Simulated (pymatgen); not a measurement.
# NdFe₂Ge₂: neutron powder diffraction

NdFe₂Ge₂ is tetragonal, space group I4/mmm (No. 139). The neutron powder pattern was calculated from the crystal structure from 10° to 90° for neutrons of 2.41 Å (kinematic theory, the nuclei alone scatter, B factors of 1.2 to 1.5 Å²). Lines under 0.5 % of the strongest are left out.

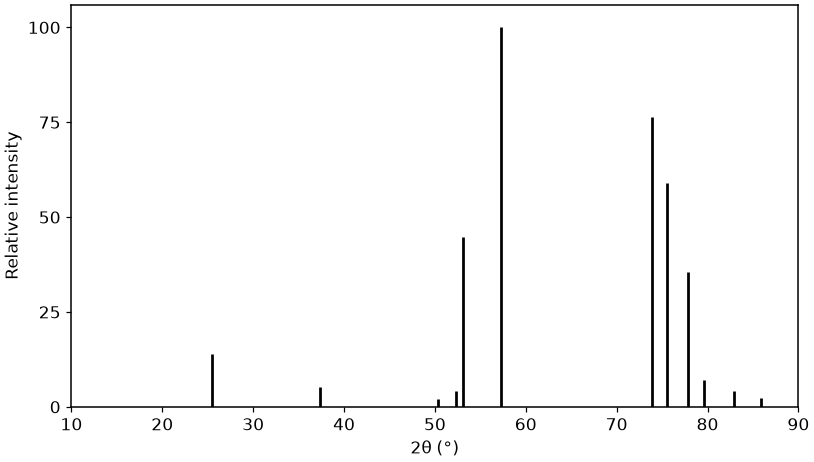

## Exercises

1. What d belongs to the highest line, at 2θ = 57.25°?
2. Where would the line at 75.59° stand with neutrons of 1.15 Å?
3. (200) stands at 73.93° and (002) at 25.49°. What are a and c of this tetragonal cell?
4. How many lines reach a fifth of the strongest?

## Answers

1. d = λ / (2 sin θ) = 2.4100 / (2 × sin 28.625°) = 2.515 Å; the planes are (112).
2. The spacing stays at 1.966 Å, so sin θ = 1.15 / (2 × 1.966) = 0.2925 and 2θ = 34.0°.
3. (200) gives a = d√(h² + k²) = 2.004 × 2.000 = 4.01 Å; (002) gives c = 2d = 2 × 5.461 = 10.92 Å.
4. Five: at 53.1°, 57.2°, 73.9°, 75.6° and 77.8°.

Measured cost: 1.5 s on 1 thread of Arm Neoverse V1, shared host (pymatgen, neutron powder pattern, NdFe2Ge2).
